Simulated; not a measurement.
Geometry relaxation of FeSe$_{2}$ (part 1 of 3)

FeSe$_{2}$ (Pnnm, 6 atoms in the cell), computed with DFT, PBE, plane waves, PAW, Ueff = 4 eV on Fe d, spin-polarised.

The structure derives from an entry of the Crystallography Open Database. Figures and captions count atoms from 1; the log counts them from 0 in places.

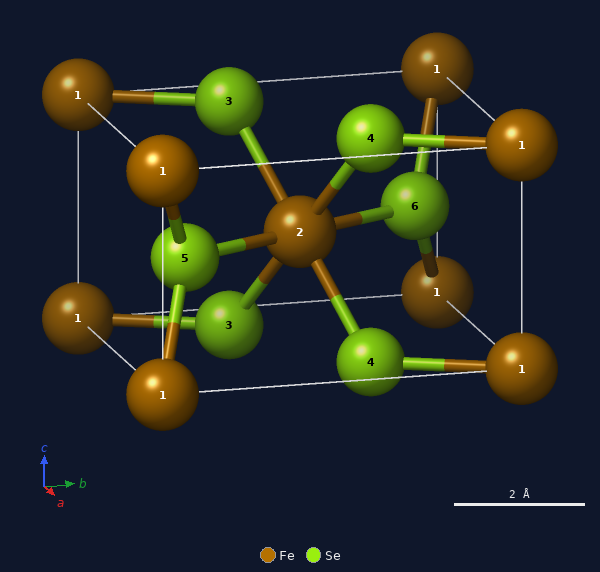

*The structure as given in the input (ball-and-stick view of the cell of the calculation, seen slightly off an axis; atoms are numbered from 1 in the order of the input).*

**Input**
```yaml
crystal:
  lattice:
    - [4.8002, 0.0, 0.0]
    - [0.0, 5.7823, 0.0]
    - [0.0, 0.0, 3.5834]
  atoms:
    - { symbol: Fe, position: [0.0, 0.0, 0.0], spin: 0.05 }
    - { symbol: Fe, position: [0.5, 0.5, 0.5], spin: 0.05 }
    - { symbol: Se, position: [0.2127, 0.3701, 0.0] }
    - { symbol: Se, position: [0.7873, 0.6299, 0.0] }
    - { symbol: Se, position: [0.7127, 0.1299, 0.5] }
    - { symbol: Se, position: [0.2873, 0.8701, 0.5] }
basis:
  ecutwfc: 300
  ecutrho_ratio: 4
kpoints:
  mp_grid: { grid: [4, 4, 6] }
hamiltonian:
  xc: pbe
  hubbard: { sites: [{ species: Fe, l: d, u_eff: 4.0 }] }
scf:
  occupations: { method: gaussian, width: 0.05 }
  lower_state_search: "off"
output:
  forces: true
  stress: true
  eigenvalues: true
  populations: true
magnetization:
  spin_polarized: true
relax:
  f_tol: 0.04
  max_steps: 40
  cell: { stress_tol: 0.4, fix: [volume] }
checkpoint:
  read: start.run
  write: ck
  compress: false
  write_wavefunctions: false
  write_every: 100000
```

Launch command:
```bash
dft run input.yaml --threads 2 --pin off --max-ram 5120MiB --backend cpu --events-out ev --progress --plain --runs-dir out
```

**Log**
```
Warning: basis.ecutwfc = 300 eV is below the records' recommended 420 eV, and the density's cutoff is lower with it unless basis.ecutrho_ratio is high enough to keep the records' density cutoff: compare with a run at a higher cutoff
Warning: basis.ecutrho_ratio = 4 (ecutrho = 1200 eV) is below the records' recommended 1680 eV
Warning: checkpoint.read: spin seed differs: saved 6ea6570b5a21…, current b88ea0f05a6e…; the loaded state replaces the seed-built initial guess (but the starting_ns of a DFT+U solve that opens without the state's occupation matrices), so the run may converge into the producing seed's basin, or, where the symmetry group that follows from this deck's starting moments and starting_ns does not hold the saved magnetisation, lose that magnetisation at its first build. Where atoms have moved since the state was saved, this difference can also decide whether moments are moved with them. A self-consistent run of this deck without the state starts from its starting moments and, under a DFT+U term, its starting_ns
Fe: projections on atomic orbitals take those of the free atom [Ne] 3s2 3p6 3d6 4s2, of charge +0.00 (hamiltonian.pseudopotentials.projection_atoms); the dataset's partial waves leave at most 1.1e-6 of an orbital's norm unspanned inside its sphere
Se: projections on atomic orbitals take those of the free atom [Ar] 3d10 4s2 4p4, of charge +0.00 (hamiltonian.pseudopotentials.projection_atoms); the dataset's partial waves leave at most 2.3e-6 of an orbital's norm unspanned inside its sphere
Engine: dft, x86_64-unknown-linux-gnu
Pseudopotentials: kind: paw
Pseudopotential: Fe, paw, valence charge 16, recommended cutoff 420 eV (normal), Fe.paw
Pseudopotential: Se, paw, valence charge 16, recommended cutoff 420 eV (normal), Se.paw
Functional definition: PBE
  parameter kappa = 0.804
  parameter beta = 0.06672455060314922
  exchange = pbe_x(kappa = kappa, mu = beta*pi^2/3)
  correlation = pbe_c(beta = beta)
Crystal: 6 atoms, lattice volume = 99.462 Å³
Basis set: ecut = 300 eV, 1187 PW (Γ), exchange–correlation on 60×72×48 points (8 copies of the dense FFT grid, shifted against one another)
Bands: 58, of which v1, the nominal top of the filled ones, is band 48 counted from 1 (47 counted from 0)
Symmetry: 8 space group operations
Space group: Pnnm (ITA 58), of the structure as read, at distance tolerance 4.6e-5 Å
Magnetic group: BNS 58.393 (UNI 491), of the structure as read, at distance tolerance 4.6e-5 Å
k-points: 36 of 96
Non-local potential: Fe, projectors of the file, l = 0: 3, l = 1: 2, l = 2: 3, l = 3: 1
Non-local potential: Se, projectors of the file, l = 0: 2, l = 1: 2, l = 2: 3, l = 3: 1
PAW form: soft (Blöchl's): semilocal exchange-correlation on the pseudo side does not see the compensation charge
PAW one-centre angular grid: Fe, 590 points (default); XC on 64 Gauss nodes
PAW one-centre angular grid: Se, 590 points (default); XC on 64 Gauss nodes
Initial density: read from a saved state, or passed on in memory by an earlier SCF of this step, an earlier step, the calling program or the single point that the run made first
Stability of the state it starts from, as read at its close in the collinear treatment: not read negative (Ritz values of 1 − χ₀K, real part plus size of imaginary part, from 1.0 to 5.6, by its mixing steps under the symmetry group of the SCF that read it); its run was given moments
Starting moments: Σ|m| = 0.1 μB on 2 of 6 sites; this step starts from the density that it was given
Initial wavefunctions: pseudopotential atomic-orbital guess
Functional: x = pbe(κ = 0.804, μ = 0.2195149727645171), c = pbe(β = 0.06672455060314922)
iter 1 solved again at ethr=8.27e-8 eV; its pass at ethr=3.10e-3 eV (dr2=7.93e-5 eV) is discarded
SCF iter   1: F=—  HF=-30832.346116 eV  |F-HF|=—  |Δ(HF+E_count)|=         —  Δρ=2.92e-6 (↑2.87e-6 ↓2.92e-6)  dr2=3.05e-8  dr2_m=6.10e-12  M=0.000 μB ∫|m|=0.000 μB  β_m=0.30  ethr=8.27e-8  ⟨swp⟩=3.0  Hψ=24882  notcnv=0
preconditioner: auto → Resta (q_TF=auto, 2.712 Å⁻¹)  ε∞=7.4  [insulator: Δε(μ)=1.041 eV  Ē_g=9.296 eV  σ=0.050 eV  W_gap=1.00  n_scr=34 (ndim 8)  ℏωp=23.5 eV  f_vac=0.010  D(μ)=0.00/eV (n_scr^D=0)  ε∞_Penn≈7.4]
spin=Collinear: Resta preconditioning applied to the charge; magnetization (m = ρ↑ − ρ↓) channel mixes plain (no charge-response kernel on spin).
SCF iter   2: F=-30832.346116 eV  HF=-30832.346116 eV  |F-HF|=6.11e-10  |Δ(HF+E_count)|=   1.53e-8  Δρ=1.37e-6 (↑1.37e-6 ↓1.36e-6)  dr2=7.21e-9  dr2_m=5.59e-12  M=0.000 μB ∫|m|=0.000 μB  ethr=3.17e-11  ⟨swp⟩=6.4  Hψ=14017  notcnv=0
WARN: the starting moments were not kept: the SCF closed with an absolute magnetisation of 2.2e-5 μB, where they sum to 0.1 μB in size (2 sites). That is at most 0.1 of that sum. Measured as dr2_m measures the in/out step, that magnetisation stands 1.7e-10 eV from none, at or under the dr2_threshold of 1.0e-7 eV: it is no larger than a step whose dr2_m would equal this threshold. The system may hold no moment; this SCF shows only that its start led to no more than that. This SCF took its magnetisation from a saved state (the deck's checkpoint.read, a session's seed or a resume), or from the single point or search that the run made first, and not from the starting moments. Where the run's atoms have moved since that state, how it is taken is a key of its own (checkpoint.density_extrapolation: follow_atoms, where typed, takes the whole of its magnetisation to them with its atoms, but for some exceptions; the density_extrapolation keyword of a session's seed is the same key). To be rid of a resumed run's state, run its deck in a fresh run directory. To be rid of the state of a single point that the run made first, give starting moments in the input or, where a deck that gives them still makes one, type scf.lower_state_search: off. To try another start, run it without that state.
SCF 1 converged in 2 iterations: F = -30832.346116 eV  dr2 = 7.21e-9
  greatest PAW one-centre occupation: 1.003 electrons in one spin orbital (limit 2), on the Fe atom at site 0 (counted from 0), in its partial waves of l = 1
relax step   1: F+E_penalty+E_count = -30832.34611585 eV  Δ(F+E_penalty+E_count) = +0.000e0 eV  max|allowed force component| = 5.737e-1 eV/Å  Δτ_max = 0.0000 Å  P = +4.842 GPa  Ω = 99.462 Å³  fix = [volume]  reactions: volume +4.842 GPa  (2 SCF iters, dr2 threshold 1.00e-7 eV, accepted)
Initial density: handed on by an earlier stage of this run
Initial wavefunctions: those handed on with the density
iter 1 solved again at ethr=9.34e-6 eV; its pass at ethr=3.10e-3 eV (dr2=8.96e-3 eV) is discarded
SCF iter   1: F=—  HF=-30832.400763 eV  |F-HF|=—  |Δ(HF+E_count)|=         —  Δρ=2.28e-3 (↑2.28e-3 ↓2.27e-3)  dr2=8.87e-3  dr2_m=8.68e-7  M=0.000 μB ∫|m|=0.000 μB  β_m=0.30  ethr=9.34e-6  ⟨swp⟩=1.3  Hψ=17161  notcnv=0
preconditioner: auto → Resta (q_TF=auto, 2.712 Å⁻¹)  ε∞=7.4  [insulator: Δε(μ)=1.376 eV  Ē_g=9.324 eV  σ=0.050 eV  W_gap=1.00  n_scr=34 (ndim 8)  ℏωp=23.5 eV  f_vac=0.010  D(μ)=0.00/eV (n_scr^D=0)  ε∞_Penn≈7.4]
spin=Collinear: Resta preconditioning applied to the charge; magnetization (m = ρ↑ − ρ↓) channel mixes plain (no charge-response kernel on spin).
SCF iter   2: F=—  HF=-30832.402547 eV  |F-HF|=—  |Δ(HF+E_count)|=   1.78e-3  Δρ=1.68e-3 (↑1.68e-3 ↓1.68e-3)  dr2=3.98e-3  dr2_m=4.40e-7  M=0.000 μB ∫|m|=0.000 μB  β_m=0.50  ethr=9.24e-6  ⟨swp⟩=1.9  Hψ=4433  notcnv=0
SCF iter   3: F=—  HF=-30832.404815 eV  |F-HF|=—  |Δ(HF+E_count)|=   2.27e-3  Δρ=1.11e-3 (↑1.10e-3 ↓1.11e-3)  dr2=1.58e-3  dr2_m=1.25e-7  M=0.000 μB ∫|m|=0.000 μB  β_m=0.66  ethr=4.15e-6  ⟨swp⟩=2.0  Hψ=4658  notcnv=0
SCF iter   4: F=—  HF=-30832.406986 eV  |F-HF|=—  |Δ(HF+E_count)|=   2.17e-3  Δρ=3.49e-4 (↑3.49e-4 ↓3.48e-4)  dr2=2.03e-4  dr2_m=1.29e-10  M=0.000 μB ∫|m|=0.000 μB  β_m=0.88  ethr=1.64e-6  ⟨swp⟩=2.0  Hψ=5570  notcnv=0
SCF iter   5: F=—  HF=-30832.407236 eV  |F-HF|=—  |Δ(HF+E_count)|=   2.49e-4  Δρ=1.29e-4 (↑1.29e-4 ↓1.28e-4)  dr2=4.45e-5  dr2_m=4.12e-11  M=0.000 μB ∫|m|=0.000 μB  β_m=0.87  ethr=2.12e-7  ⟨swp⟩=2.0  Hψ=7056  notcnv=0
SCF iter   6: F=—  HF=-30832.407241 eV  |F-HF|=—  |Δ(HF+E_count)|=   4.94e-6  Δρ=7.10e-5 (↑7.10e-5 ↓7.09e-5)  dr2=1.35e-5  dr2_m=6.34e-11  M=0.000 μB ∫|m|=0.000 μB  β_m=0.94  ethr=4.63e-8  ⟨swp⟩=2.0  Hψ=6804  notcnv=0
SCF iter   7: F=—  HF=-30832.407243 eV  |F-HF|=—  |Δ(HF+E_count)|=   2.36e-6  Δρ=2.38e-5 (↑2.38e-5 ↓2.38e-5)  dr2=2.00e-6  dr2_m=2.77e-11  M=0.000 μB ∫|m|=0.000 μB  β_m=0.97  ethr=1.41e-8  ⟨swp⟩=2.2  Hψ=5472  notcnv=0
SCF iter   8: F=-30832.407243 eV  HF=-30832.407243 eV  |F-HF|=4.30e-8  |Δ(HF+E_count)|=   1.50e-7  Δρ=4.04e-6 (↑4.01e-6 ↓4.04e-6)  dr2=5.02e-8  dr2_m=1.82e-11  M=0.000 μB ∫|m|=0.000 μB  ethr=6.25e-10  ⟨swp⟩=4.0  Hψ=13344  notcnv=0
the starting moments were not kept: the SCF closed with an absolute magnetisation of 3.8e-5 μB, where they sum to 0.1 μB in size (2 sites). That is at most 0.1 of that sum. Measured as dr2_m measures the in/out step, that magnetisation stands 6.6e-10 eV from none, at or under the dr2_threshold of 6.0e-7 eV: it is no larger than a step whose dr2_m would equal this threshold.
SCF 2 converged in 8 iterations: F = -30832.407243 eV  dr2 = 5.02e-8
  greatest PAW one-centre occupation: 1.003 electrons in one spin orbital (limit 2), on the Fe atom at site 1 (counted from 0), in its partial waves of l = 1
relax step   2: F+E_penalty+E_count = -30832.40724297 eV  Δ(F+E_penalty+E_count) = -6.113e-2 eV  max|allowed force component| = 8.876e-2 eV/Å  Δτ_max = 0.0371 Å  P = +5.478 GPa  Ω = 99.462 Å³  fix = [volume]  reactions: volume +5.478 GPa  (8 SCF iters, dr2 threshold 6.00e-7 eV, accepted)
Basis set: ecut = 300 eV, 1175 PW (Γ), exchange–correlation on 60×72×48 points (8 copies of the dense FFT grid, shifted against one another)
iter 1 solved again at ethr=2.13e-6 eV; its pass at ethr=3.10e-3 eV (dr2=2.05e-3 eV) is discarded
SCF iter   1: F=—  HF=-30832.411329 eV  |F-HF|=—  |Δ(HF+E_count)|=         —  Δρ=1.33e-3 (↑1.32e-3 ↓1.33e-3)  dr2=2.05e-3  dr2_m=7.10e-7  M=0.000 μB ∫|m|=0.000 μB  β_m=0.30  ethr=2.13e-6  ⟨swp⟩=2.0  Hψ=17600  notcnv=0
preconditioner: auto → Resta (q_TF=auto, 2.712 Å⁻¹)  ε∞=7.3  [insulator: Δε(μ)=1.368 eV  Ē_g=9.350 eV  σ=0.050 eV  W_gap=1.00  n_scr=34 (ndim 8)  ℏωp=23.5 eV  f_vac=0.009  D(μ)=0.00/eV (n_scr^D=0)  ε∞_Penn≈7.3]
spin=Collinear: Resta preconditioning applied to the charge; magnetization (m = ρ↑ − ρ↓) channel mixes plain (no charge-response kernel on spin).
SCF iter   2: F=—  HF=-30832.412254 eV  |F-HF|=—  |Δ(HF+E_count)|=   9.25e-4  Δρ=1.02e-3 (↑1.01e-3 ↓1.02e-3)  dr2=1.27e-3  dr2_m=3.59e-7  M=0.000 μB ∫|m|=0.000 μB  β_m=0.56  ethr=2.13e-6  ⟨swp⟩=1.0  Hψ=4176  notcnv=0
SCF iter   3: F=—  HF=-30832.413913 eV  |F-HF|=—  |Δ(HF+E_count)|=   1.66e-3  Δρ=6.15e-4 (↑6.15e-4 ↓6.15e-4)  dr2=1.11e-3  dr2_m=2.47e-10  M=0.000 μB ∫|m|=0.000 μB  β_m=0.52  ethr=1.32e-6  ⟨swp⟩=2.0  Hψ=5616  notcnv=0
SCF iter   4: F=—  HF=-30832.413871 eV  |F-HF|=—  |Δ(HF+E_count)|=   4.19e-5  Δρ=2.58e-4 (↑2.58e-4 ↓2.55e-4)  dr2=9.04e-5  dr2_m=1.59e-8  M=0.000 μB ∫|m|=0.000 μB  β_m=0.70  ethr=1.15e-6  ⟨swp⟩=2.0  Hψ=4784  notcnv=0
SCF iter   5: F=—  HF=-30832.413921 eV  |F-HF|=—  |Δ(HF+E_count)|=   5.01e-5  Δρ=6.87e-5 (↑6.86e-5 ↓6.87e-5)  dr2=4.03e-6  dr2_m=2.21e-10  M=0.000 μB ∫|m|=0.000 μB  β_m=0.85  ethr=9.42e-8  ⟨swp⟩=2.2  Hψ=5264  notcnv=0
SCF iter   6: F=—  HF=-30832.413933 eV  |F-HF|=—  |Δ(HF+E_count)|=   1.15e-5  Δρ=2.20e-5 (↑2.20e-5 ↓2.19e-5)  dr2=4.31e-7  dr2_m=1.07e-11  M=0.000 μB ∫|m|=0.000 μB  β_m=0.90  ethr=6.25e-10  ⟨swp⟩=3.0  Hψ=15986  notcnv=0
SCF iter   7: F=-30832.413934 eV  HF=-30832.413934 eV  |F-HF|=1.61e-7  |Δ(HF+E_count)|=   9.87e-7  Δρ=8.37e-6 (↑8.37e-6 ↓8.30e-6)  dr2=1.36e-7  dr2_m=7.09e-12  M=0.000 μB ∫|m|=0.000 μB  ethr=4.49e-10  ⟨swp⟩=4.1  Hψ=12970  notcnv=0
the starting moments were not kept: the SCF closed with an absolute magnetisation of 2.1e-5 μB, where they sum to 0.1 μB in size (2 sites). That is at most 0.1 of that sum. Measured as dr2_m measures the in/out step, that magnetisation stands 2.2e-10 eV from none, at or under the dr2_threshold of 6.0e-7 eV: it is no larger than a step whose dr2_m would equal this threshold.
SCF 3 converged in 7 iterations: F = -30832.413934 eV  dr2 = 1.36e-7
relax step   3: F+E_penalty+E_count = -30832.41393379 eV  Δ(F+E_penalty+E_count) = -6.691e-3 eV  max|allowed force component| = 9.944e-2 eV/Å  Δτ_max = 0.0194 Å  P = +5.816 GPa  Ω = 99.462 Å³  energy of the carried Pulay correction = -1.423e-15 eV  fix = [volume]  reactions: volume +5.816 GPa  (7 SCF iters, dr2 threshold 6.00e-7 eV, accepted)
Basis set: ecut = 300 eV, 1179 PW (Γ), exchange–correlation on 60×72×48 points (8 copies of the dense FFT grid, shifted against one another)
iter 1 solved again at ethr=3.91e-7 eV; its pass at ethr=3.10e-3 eV (dr2=3.75e-4 eV) is discarded
```

Run time: a run of the calculation behind this (6 atoms in its input) took 67 s on 2 threads of Intel Xeon Platinum 8259CL (Skylake/Cascade Lake), with a peak memory of 0.63 GiB. The host was shared with other jobs. The program was a development build.
